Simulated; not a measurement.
# Monolayer MoS2 with one O in place of S in a 2 × 2 cell: what a tunnelling microscope would see

The task: relax monolayer MoS2 with one O in place of S in a 2 × 2 cell and compute the vacuum tail of its states by energy, as an STM tip samples it.

Program: an electronic-structure code. Level of theory: DFT PBE+D3(BJ), scalar-relativistic, plane waves, PAW. These are calculated values, not measurements.

**1. The structure to begin with**

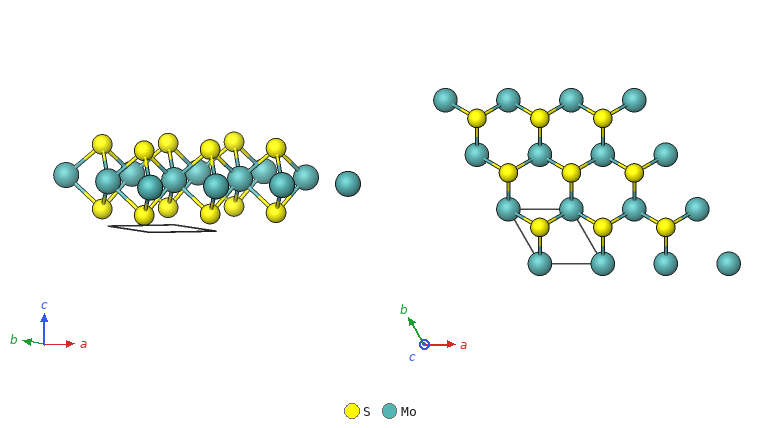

Start, viewed from the side (left, normal up) and from above (right); sulfur yellow, molybdenum teal; 3×3 surface cells (two deep in side views), with atoms on the cell's edges repeated; the outline under the slab is one cell, and the vacuum is left out.

Structure file:

```xyz
3
Lattice="3.1841 0.0000 0.0000 -1.5921 2.7575 0.0000 0.0000 0.0000 21.1027" Properties=species:S:1:pos:R:3 pbc="T T T"
S     0.0000    1.8384    9.0000
Mo    0.0000    0.0000   10.5513
S     0.0000    1.8384   12.1027
```

Free-standing sheet.

**2. Relaxing the sheet and its cell in the plane**

The input, input.yaml:

```yaml
crystal:
  lattice:
    - [3.18412608, 0.0, 0.0]
    - [-1.59206304, 2.75753408, 0.0]
    - [0.0, 0.0, 21.1026500379]
  atoms:
    - { symbol: S, position: [0.33333333, 0.66666666, 0.4264867201] }
    - { symbol: Mo, position: [0.0, 0.0, 0.5], spin: 1.0 }
    - { symbol: S, position: [0.33333333, 0.66666666, 0.5735132799] }
basis:
  ecutwfc: 420.0
  fft_grid_basis: typed
kpoints:
  mp_grid: { grid: [12, 12, 1] }
hamiltonian:
  xc: pbe
  dispersion: d3bj
  pseudopotentials: { kind: paw }
scf:
  occupations: { method: gaussian, width: 0.05 }
output:
  forces: true
  eigenvalues: true
  populations: true
  stress: true
efield:
  axis: 3
  dipole_correction: true
  ramp_width: 0.04
magnetization:
  spin_polarized: true
relax:
  adjacent_minimum: "off"
  f_tol: 0.02
  max_steps: 60
  cell: { fix: [c, alpha, beta], stress_tol: 0.05 }
```

Command:

```sh
> dft run input.yaml --threads 4 --pin off --max-ram 8847MiB --backend cpu --events-out ev --progress --plain --runs-dir out
```

The program printed:

```text
Warning: RAYON_NUM_THREADS=4 ignored (pool sized by the plan → 4); use --threads N
Engine: dft, aarch64-unknown-linux-gnu
Pseudopotentials: kind: paw
Pseudopotential: S, paw, valence charge 6, recommended cutoff 420 eV (normal), S.paw
Pseudopotential: Mo, paw, valence charge 14, recommended cutoff 420 eV (normal), Mo.paw
Functional definition: PBE
  parameter kappa = 0.804
  parameter beta = 0.06672455060314922
  exchange = pbe_x(kappa = kappa, mu = beta*pi^2/3)
  correlation = pbe_c(beta = beta)
Crystal: 3 atoms, lattice volume = 185.288 Å³
Basis set: ecut = 420 eV, 3623 PW (Γ), exchange–correlation on 48×48×288 points (8 copies of the dense FFT grid, shifted against one another)
Bands: 18, of which v1, the nominal top of the filled ones, is band 13 counted from 1 (12 counted from 0)
Symmetry: 6 space group operations
k-points: 19 of 144 (time reversal used)
Non-local potential: S, projectors of the file, l = 0: 2, l = 1: 2, l = 2: 2
Non-local potential: Mo, projectors of the file, l = 0: 3, l = 1: 2, l = 2: 2, l = 3: 1
PAW form: soft (Blöchl's): semilocal exchange-correlation on the pseudo side does not see the compensation charge
PAW one-centre angular grid: S, 110 points (default); XC on 64 Gauss nodes
PAW one-centre angular grid: Mo, 590 points (default); XC on 64 Gauss nodes
Initial density: superposition of atomic densities (neutral atoms: chi_scale 0, normalization atom)
Starting moments: Σ|m| = 1 μB on 1 of 3 sites
Initial wavefunctions: pseudopotential atomic-orbital guess
Functional: x = pbe(κ = 0.804, μ = 0.2195149727645171), c = pbe(β = 0.06672455060314922)
SCF iter   1: F=—  HF=-6764.770557 eV  |F-HF|=—  |Δ(HF+E_count)|=         —  Δρ=2.59e-2 (↑2.59e-2 ↓1.72e-2)  dr2=4.14e0  dr2_m=1.26e-1  M=0.000 μB ∫|m|=0.486 μB  β_m=0.30  ethr=3.10e-3  p=0.000 e·Å  D=4.27e-14 V/Å  ΔV_dip=-0.00 eV  dr2_dipole=6.87e-9  V_vac-E_F(+/−)=5.78/5.78 eV  ⟨swp⟩=10.6  Hψ=5041  notcnv=0
Mixer restart at iter 1: flushing history
efield: sawtooth ramp at fractional position 0.9800 (placed from the atoms, in the widest stretch of the axis that holds none; the zero of the levels goes with the place), width 0.0400; the density the first Hamiltonian is built on has a dipole p = 0.000 e·Å; the dipole correction subtracts the counter field D = 4.27e-14 V/Å, which shifts the + side's vacuum level by -0.00 eV against the − side's; the planar-averaged density in the ramp window peaks in size at 1.8e-6 e/Å³
preconditioner: auto → none  [insulator: Δε(μ)=0.772 eV  Ē_g=9.406 eV  σ=0.050 eV  W_gap=1.00  n_scr=12 (ndim 8)  ℏωp=11.6 eV  f_vac=0.671  D(μ)=0.00/eV (n_scr^D=0)  ε∞_Penn≈2.5]
SCF iter   2: F=—  HF=-6763.777644 eV  |F-HF|=—  |Δ(HF+E_count)|=   9.93e-1  Δρ=1.05e-2 (↑1.05e-2 ↓9.35e-3)  dr2=5.36e-1  dr2_m=6.18e-2  M=0.000 μB ∫|m|=0.450 μB  β_m=0.30  ethr=3.10e-3  p=-0.000 e·Å  D=-3.47e-5 V/Å  ΔV_dip=0.00 eV  dr2_dipole=8.92e-8  V_vac-E_F(+/−)=5.96/5.96 eV  ⟨swp⟩=3.1  Hψ=1755  notcnv=0  defer=38  κ⁻¹=1.0e0(r=1)
SCF iter   3: F=—  HF=-6763.693935 eV  |F-HF|=—  |Δ(HF+E_count)|=   8.37e-2  Δρ=8.11e-3 (↑8.11e-3 ↓5.88e-3)  dr2=1.27e-1  dr2_m=3.60e-2  M=0.000 μB ∫|m|=0.379 μB  β_m=0.30  ethr=2.06e-3  p=0.000 e·Å  D=9.13e-5 V/Å  ΔV_dip=-0.00 eV  dr2_dipole=5.04e-7  V_vac-E_F(+/−)=5.25/5.25 eV  ⟨swp⟩=2.1  Hψ=1253  notcnv=0  defer=38  κ⁻¹=8.6e-2(r=2)
SCF iter   4: F=—  HF=-6763.768754 eV  |F-HF|=—  |Δ(HF+E_count)|=         —  Δρ=5.42e-3 (↑5.27e-3 ↓5.42e-3)  dr2=2.74e-2  dr2_m=3.43e-2  M=0.000 μB ∫|m|=0.111 μB  β_m=0.30  ethr=4.89e-4  p=-0.000 e·Å  D=-2.66e-4 V/Å  ΔV_dip=0.01 eV  dr2_dipole=4.30e-6  V_vac-E_F(+/−)=5.16/5.15 eV  ⟨swp⟩=2.1  Hψ=1135  notcnv=0  defer=38  κ⁻¹=8.6e-2(r=2)
SCF iter   5: F=—  HF=-6763.760770 eV  |F-HF|=—  |Δ(HF+E_count)|=   7.98e-3  Δρ=3.73e-3 (↑3.63e-3 ↓3.73e-3)  dr2=1.10e-2  dr2_m=1.72e-2  M=0.000 μB ∫|m|=0.089 μB  β_m=0.30  ethr=1.05e-4  p=0.001 e·Å  D=5.76e-4 V/Å  ΔV_dip=-0.01 eV  dr2_dipole=1.77e-5  V_vac-E_F(+/−)=5.14/5.15 eV  ⟨swp⟩=1.2  Hψ=707  notcnv=0  defer=38  κ⁻¹=1.8e-3(r=3)
SCF iter   6: F=—  HF=-6763.756586 eV  |F-HF|=—  |Δ(HF+E_count)|=   4.18e-3  Δρ=7.70e-4 (↑7.70e-4 ↓7.03e-4)  dr2=5.58e-3  dr2_m=7.07e-4  M=0.000 μB ∫|m|=0.031 μB  β_m=0.30  ethr=4.22e-5  p=-0.005 e·Å  D=-4.66e-3 V/Å  ΔV_dip=0.10 eV  dr2_dipole=1.32e-3  V_vac-E_F(+/−)=5.16/5.07 eV  ⟨swp⟩=2.1  Hψ=1219  notcnv=0  defer=38  κ⁻¹=6.7e-4(r=4)
SCF iter   7: F=—  HF=-6763.756065 eV  |F-HF|=—  |Δ(HF+E_count)|=   5.21e-4  Δρ=6.17e-4 (↑6.17e-4 ↓5.74e-4)  dr2=2.74e-4  dr2_m=4.87e-4  M=0.000 μB ∫|m|=0.028 μB  β_m=0.30  ethr=2.14e-5  p=0.000 e·Å  D=3.26e-4 V/Å  ΔV_dip=-0.01 eV  dr2_dipole=6.37e-6  V_vac-E_F(+/−)=5.11/5.12 eV  ⟨swp⟩=1.8  Hψ=784  notcnv=0  defer=38  κ⁻¹=7.2e-6(r=5)
SCF iter   8: F=—  HF=-6763.756307 eV  |F-HF|=—  |Δ(HF+E_count)|=   2.42e-4  Δρ=2.45e-4 (↑1.04e-4 ↓2.45e-4)  dr2=1.06e-4  dr2_m=4.75e-5  M=0.000 μB ∫|m|=0.009 μB  β_m=0.30  ethr=1.05e-6  p=-0.000 e·Å  D=-1.78e-4 V/Å  ΔV_dip=0.00 eV  dr2_dipole=2.34e-6  V_vac-E_F(+/−)=5.12/5.11 eV  ⟨swp⟩=2.7  Hψ=1286  notcnv=0  defer=38  κ⁻¹=2.9e-6(r=6)
SCF iter   9: F=—  HF=-6763.756326 eV  |F-HF|=—  |Δ(HF+E_count)|=   1.91e-5  Δρ=8.50e-5 (↑8.50e-5 ↓6.77e-5)  dr2=1.57e-5  dr2_m=6.06e-6  M=0.000 μB ∫|m|=0.004 μB  β_m=0.30  ethr=4.07e-7  p=0.000 e·Å  D=5.87e-5 V/Å  ΔV_dip=-0.00 eV  dr2_dipole=1.02e-7  V_vac-E_F(+/−)=5.11/5.12 eV  ⟨swp⟩=2.0  Hψ=1074  notcnv=0  defer=38  κ⁻¹=3.8e-7(r=7)
SCF iter  10: F=—  HF=-6763.756336 eV  |F-HF|=—  |Δ(HF+E_count)|=   1.03e-5  Δρ=2.58e-5 (↑2.58e-5 ↓2.33e-5)  dr2=6.12e-6  dr2_m=1.07e-7  M=0.000 μB ∫|m|=0.000 μB  β_m=0.30  ethr=6.03e-8  p=-0.000 e·Å  D=-1.40e-5 V/Å  ΔV_dip=0.00 eV  dr2_dipole=1.87e-8  V_vac-E_F(+/−)=5.12/5.12 eV  ⟨swp⟩=2.2  Hψ=1187  notcnv=0  defer=38  κ⁻¹=2.1e-8(r=8)
SCF iter  11: F=—  HF=-6763.756335 eV  |F-HF|=—  |Δ(HF+E_count)|=   1.36e-6  Δρ=1.20e-5 (↑5.08e-6 ↓1.20e-5)  dr2=4.25e-7  dr2_m=4.34e-8  M=0.000 μB ∫|m|=0.000 μB  β_m=0.30  ethr=2.35e-8  p=-0.000 e·Å  D=-6.37e-6 V/Å  ΔV_dip=0.00 eV  dr2_dipole=7.52e-10  V_vac-E_F(+/−)=5.12/5.12 eV  ⟨swp⟩=2.8  Hψ=1239  notcnv=0  defer=38  κ⁻¹=2.9e-7(r=8)
SCF iter  12: F=—  HF=-6763.756335 eV  |F-HF|=—  |Δ(HF+E_count)|=   8.11e-8  Δρ=3.65e-6 (↑2.66e-6 ↓3.65e-6)  dr2=1.57e-8  dr2_m=9.81e-9  M=0.000 μB ∫|m|=0.000 μB  β_m=0.30  ethr=1.63e-9  p=-0.000 e·Å  D=-3.61e-6 V/Å  ΔV_dip=0.00 eV  dr2_dipole=1.36e-10  V_vac-E_F(+/−)=5.12/5.12 eV  ⟨swp⟩=2.4  Hψ=1037  notcnv=0  defer=38  κ⁻¹=1.9e-7(r=8)
SCF iter  13: F=—  HF=-6763.756335 eV  |F-HF|=—  |Δ(HF+E_count)|=   2.19e-8  Δρ=1.87e-6 (↑1.87e-6 ↓8.44e-7)  dr2=1.13e-8  dr2_m=1.32e-9  M=0.000 μB ∫|m|=0.000 μB  β_m=0.30  ethr=6.02e-11  p=0.000 e·Å  D=1.47e-6 V/Å  ΔV_dip=-0.00 eV  dr2_dipole=6.47e-11  V_vac-E_F(+/−)=5.12/5.12 eV  ⟨swp⟩=2.2  Hψ=1214  notcnv=0  defer=38  κ⁻¹=7.0e-8(r=8)
SCF iter  14: F=—  HF=-6763.756335 eV  |F-HF|=—  |Δ(HF+E_count)|=  5.82e-10  Δρ=4.86e-7 (↑4.86e-7 ↓4.22e-7)  dr2=1.42e-10  dr2_m=2.94e-10  M=0.000 μB ∫|m|=0.000 μB  β_m=0.30  ethr=4.35e-11  p=0.000 e·Å  D=5.57e-7 V/Å  ΔV_dip=-0.00 eV  dr2_dipole=1.74e-12  V_vac-E_F(+/−)=5.12/5.12 eV  ⟨swp⟩=2.2  Hψ=1157  notcnv=0  defer=38  κ⁻¹=3.0e-8(r=8)
SCF iter  15: F=—  HF=-6763.756335 eV  |F-HF|=—  |Δ(HF+E_count)|=  5.11e-10  Δρ=2.12e-7 (↑2.12e-7 ↓1.89e-7)  dr2=2.88e-11  dr2_m=5.55e-11  M=0.000 μB ∫|m|=0.000 μB  β_m=0.30  ethr=1.00e-12  p=-0.000 e·Å  D=-2.43e-7 V/Å  ΔV_dip=0.00 eV  dr2_dipole=1.99e-13  V_vac-E_F(+/−)=5.12/5.12 eV  ⟨swp⟩=3.3  Hψ=1445  notcnv=0  defer=38  κ⁻¹=1.5e-7(r=8)
SCF iter  16: F=-6763.756335 eV  HF=-6763.756335 eV  |F-HF|=1.64e-11  |Δ(HF+E_count)|=  6.64e-11  Δρ=1.14e-7 (↑1.14e-7 ↓9.73e-8)  dr2=2.14e-11  dr2_m=1.37e-11  M=0.000 μB ∫|m|=0.000 μB  ethr=1.00e-12  p=0.000 e·Å  D=1.08e-8 V/Å  ΔV_dip=-0.00 eV  dr2_dipole=8.82e-13  V_vac-E_F(+/−)=5.12/5.12 eV  ⟨swp⟩=9.7  Hψ=2832  notcnv=0
WARN: the starting moments were not kept: the SCF closed with an absolute magnetisation of 4.6e-6 μB, where they sum to 1 μB in size (1 site). That is at most 0.1 of that sum. Measured as dr2_m measures the in/out step, that magnetisation stands 2.2e-12 eV from none, at or under the dr2_threshold of 1.0e-7 eV: it is no larger than a step whose dr2_m would equal this threshold. The system may hold no moment; this SCF shows only that its start led to no more than that. To try another start: raise the starting moments (crystal.atoms[].spin, magnetization.per_species, magnetization.initial_magnetization, or on a non-collinear deck that types none of these the spinor_matrix: blocks that start its atoms; where the total moment is fixed, keep their sum and leave initial_magnetization as it is; typed ones take the place of any that the run laid by itself, positive ones on a crystal's lanthanoids without a Hubbard term where scf.initial_density.shell_occupations: [] is typed) or, if the notice of its spin-set hold's release reads "site moments contracting" or "site moments show no strong build", lengthen the hold (scf.mixing.spin_hold: { on: { confirm: 4 } }). Each may lead to a state that holds a moment. A second SCF, from the converged charge density, with the starting moments and any scf.initial_density.shell_occupations laid on it anew, would have followed, and was not run: the deck does not ask for one (magnetization.retry_lost_moments is false, the default). To let it run, set magnetization.retry_lost_moments: true and run the deck again, where that key's refused combinations let it; where memory then withholds it, that run's warning says so.
SCF 1 converged in 16 iterations: F = -6763.756335 eV  dr2 = 2.14e-11
relax step   1: F+E_penalty+E_count = -6763.75633500 eV  Δ(F+E_penalty+E_count) = +0.000e0 eV  max|allowed force component| = 1.157e-1 eV/Å  Δτ_max = 0.0000 Å  P = -0.323 GPa  Ω = 185.288 Å³  fix = [c, alpha, beta]  reactions: c +0.306 GPa  (16 SCF iters, dr2 threshold 1.00e-7 eV, accepted)
[... 22 lines left out ...]
relax step   2: F+E_penalty+E_count = -6763.75802169 eV  Δ(F+E_penalty+E_count) = -1.687e-3 eV  max|allowed force component| = 2.361e-1 eV/Å  Δτ_max = 0.0362 Å  P = +0.006 GPa  Ω = 179.280 Å³  energy of the carried Pulay correction = +1.984e-4 eV  fix = [c, alpha, beta]  reactions: c -0.674 GPa  (12 SCF iters, dr2 threshold 3.00e-7 eV, accepted)
[... 18 lines left out ...]
relax step   3: F+E_penalty+E_count = -6763.76536233 eV  Δ(F+E_penalty+E_count) = -7.341e-3 eV  max|allowed force component| = 8.511e-3 eV/Å  Δτ_max = 0.0198 Å  P = -0.026 GPa  Ω = 181.868 Å³  energy of the carried Pulay correction = +1.121e-4 eV  fix = [c, alpha, beta]  reactions: c -0.028 GPa  (11 SCF iters, dr2 threshold 3.00e-7 eV, accepted)
[... 15 lines left out ...]
relax step   4: F+E_penalty+E_count = -6763.76525651 eV  Δ(F+E_penalty+E_count) = +1.058e-4 eV  max|allowed force component| = 8.479e-3 eV/Å  Δτ_max = 0.0000 Å  P = -0.026 GPa  Ω = 181.868 Å³  fix = [c, alpha, beta]  reactions: c -0.027 GPa  stress off target by 2.51e-2 GPa on what of the cell is left free  SCF on the basis re-selected at this cell (its energy is not comparable with the rows above)  (8 SCF iters)
basis re-selected at this cell: Δ(F+E_penalty+E_count) = +1.058e-4 eV, ΔP = +0.000 GPa vs the last step (what re-selecting the basis moved, of the pressure what is left beyond the Pulay correction that the steps carried, after the strain that the cell walked since its last selection, with what the two solves' SCF thresholds leave and, on support functions, any second-order correction that the steps lacked; it is no measure of the basis error at this ecutwfc). This SCF's stress stands 2.51e-2 GPa from its target on what of the cell is left free (relax.cell.stress_tol is 5.00e-2 GPa) and its largest allowed force component is 8.48e-3 eV/Å (relax.f_tol is 2.00e-2 eV/Å): within both
SCF converged after 8 iterations
Stability not checked: this state was not tested for a lower state beside it, because the mixer in use, unlike msr1, does not test its closes by its own steps (another_mixer; see scf.mixing.algorithm and scf.lower_state_search)
Magnetization: 0.0000 μB (13.0000 up, 13.0000 down)
Absolute magnetization: 0.0000 μB (∫|ρ↑−ρ↓|, with the PAW one-centre terms)
Spin contamination: 0.0000 ħ² per cell (⟨S²⟩ above its minimum at these occupations)
Per-site moments (μB) at R_I (Å): [(3.11499510752057e-8, 0.9912748859239523), (-5.347985707956038e-8, 0.9912748854412744), (3.1070729630342885e-8, 0.9912748854412744)]
Free energy (F): -6763.765257 eV
Harris-Foulkes:  -6763.765257 eV  (|F-HF|=7.28e-12)
Internal energy: -6763.765257 eV  (E = F + TS)
E sigma→0 (E₀):  -6763.765257 eV
Fermi energy:    -0.277577 eV
Dipole field:    D = 0.000000 V/Å  (p = 0.000000 e·Å, saw-weighted, corrected)
Work function:   Φ+ = 5.0329 eV   Φ− = 5.0329 eV
Levels:          The Fermi level and band energies are counted from a zero that moves with the ramp; work functions are not
--- Per-component energies (eV) ---
  E_band       = -452.180766
  E_kinetic    = 656.199639
  E_local      = -17480.612549  (includes V_loc(G=0)·N_el)
  E_nonlocal   = 199.136294
  E_hartree    = 8365.730768
  E_xc         = -378.523665
  E_vxc        = -405.003280  (∫ρ·V_xc dr)
  E_paw        = -4401.547752  (= ΣΔE_a)
  E_vpaw       = -153.362656  (= ΣTr[D̂ρ^β])
  E_aug_tail   = 0.000040  (compensation charges beyond the density's cutoff)
  E_efield     = 0.000000  (sawtooth field / dipole correction)
  E_vefield    = 0.000000  (∫n·V_field dr)
  E_ewald      = 6276.809864
  E_disp       = -0.957897  (pairwise vdW)
  E_smearing   = -0.000000  (= −TS)
  E_closure    = 0.000000  (closes the sum)
  Σ components = -6763.765257   (vs F -6763.765257, Δ=0.00e0)
--- Forces (eV/Å), atoms counted from 1 ---
  atom   1  S      0.00000000     0.00000000     0.00847876
  atom   2  Mo    -0.00000000     0.00000000    -0.00000012
  atom   3  S      0.00000000     0.00000000    -0.00847871
  max |Σ_I F_I| component: 6.56e-8 eV/Å
--- Stress (GPa, compression-positive) ---
       -0.025066       0.000000       0.000000
        0.000000      -0.025066      -0.000000
        0.000000      -0.000000      -0.027346
  P = ⅓ Tr σ = -0.0258 GPa (-0.258 kbar)
--- Band table (eV; the first three rows and the last of 38) ---
  k-point 0 ↑: bands = ["-62.0011", "-36.1575", "-35.9173", "-35.9173", "-15.3319", "-14.0238", "-6.8427", "-3.7376", "-3.7376", "-3.0169", "-2.6133", "-2.6133", "-1.2463", "1.6724", "1.6724", "1.9081", "1.9081", "4.2405"]
  k-point 1 ↑: bands = ["-61.9983", "-36.1520", "-35.9453", "-35.9237", "-15.2257", "-13.9795", "-6.7216", "-3.9727", "-3.6267", "-3.4686", "-2.7819", "-2.3263", "-1.2896", "1.5337", "1.6117", "1.7889", "1.8550", "4.4173"]
  k-point 2 ↑: bands = ["-61.9906", "-36.1369", "-36.0211", "-35.9410", "-14.9234", "-13.8536", "-6.4174", "-4.5114", "-4.1178", "-3.3177", "-3.1781", "-2.2550", "-1.5034", "1.1416", "1.4744", "1.5139", "2.2704", "4.8373"]
  k-point 18 ↓: bands = ["-61.9537", "-36.2225", "-36.1767", "-36.0645", "-13.0961", "-13.0642", "-6.6453", "-5.8118", "-5.2796", "-4.7151", "-4.0815", "-3.3637", "-1.1653", "0.6102", "1.8698", "2.4481", "3.8338", "6.1283"]
--- Relaxed structure (3 steps of the walk, 3 accepted, 1 SCFs on fresh bases) ---
  F+E_penalty+E_count = -6763.76525651 eV   max|allowed force component| = 8.479e-3 eV/Å   (the final SCF, on the basis selected at the relaxed cell)
  cell:  # Å, volume = 181.8679 Å³
    - [3.154599003014664, 0.0, 6.824713068888988e-82]
    - [-1.577299501507332, 2.731962875363762, -2.2283078604565457e-81]
    - [4.523047383495115e-81, -1.4441244701929631e-80, 21.1026500379]
  atoms:
    - { symbol: S, position: [0.33333333333333326, 0.6666666666666665, 0.42571080742068196] }
    - { symbol: Mo, position: [2.467162297733763e-17, 4.9343245906531674e-17, 0.5000000000283323] }
    - { symbol: S, position: [0.33333333333333326, 0.6666666666666665, 0.5742891925509856] }
--- Löwdin populations: 3 sites ---
  site symbol       q [e]    m [muB]
     0      S      6.0590     0.0000
     1     Mo     13.6775    -0.0000
     2      S      6.0590     0.0000
  spilling = 0.007866 (of n_electrons = 26.000000)
```

It took 16 s on 4 threads of Arm Neoverse V2, shared host; peak memory 0.52 GiB.

The steps of the relaxation:

| step | E - E(step 1) (eV/cell) | largest force component (eV/Å) |
| --- | --- | --- |
| 1 | 0.0000 | 0.1157 |
| 2 | -0.0017 | 0.2361 |
| 3 | -0.0090 | 0.0085 |
| 4 | -0.0089 | 0.0085 |

Step 1 is the start. Step 4 repeats the geometry before it on a plane-wave basis chosen anew for that cell, so its energy need not be comparable with the rows above.

|  | before | after | change |
| --- | --- | --- | --- |
| a (Å) | 3.184 | 3.155 | -0.9 % |
| b (Å) | 3.184 | 3.155 | -0.9 % |
| γ (°) | 120.00 | 120.00 | +0.0 % |
| thickness between outer atoms (Å) | 3.103 | 3.135 | +1.1 % |

The cell repeats along c, and a dipole correction in the vacuum removes the field between the copies.

From the log: gap on the mesh 1.78 eV.

**3. The cell for the images**

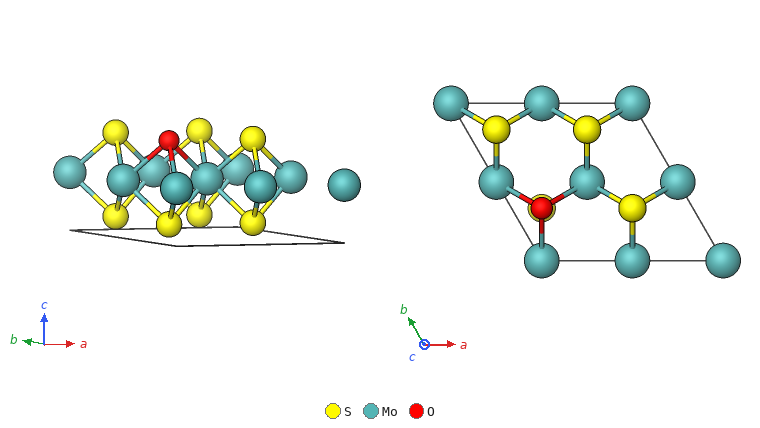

O in place of S before relaxation, seen from the side (left, normal up) and from above (right); sulfur yellow, molybdenum teal, oxygen red. 1×1 surface cells are drawn, with atoms on the cell's edges repeated; the outline under the slab is one cell, and the vacuum is left out.

(Part 1 of 3 ends here.)
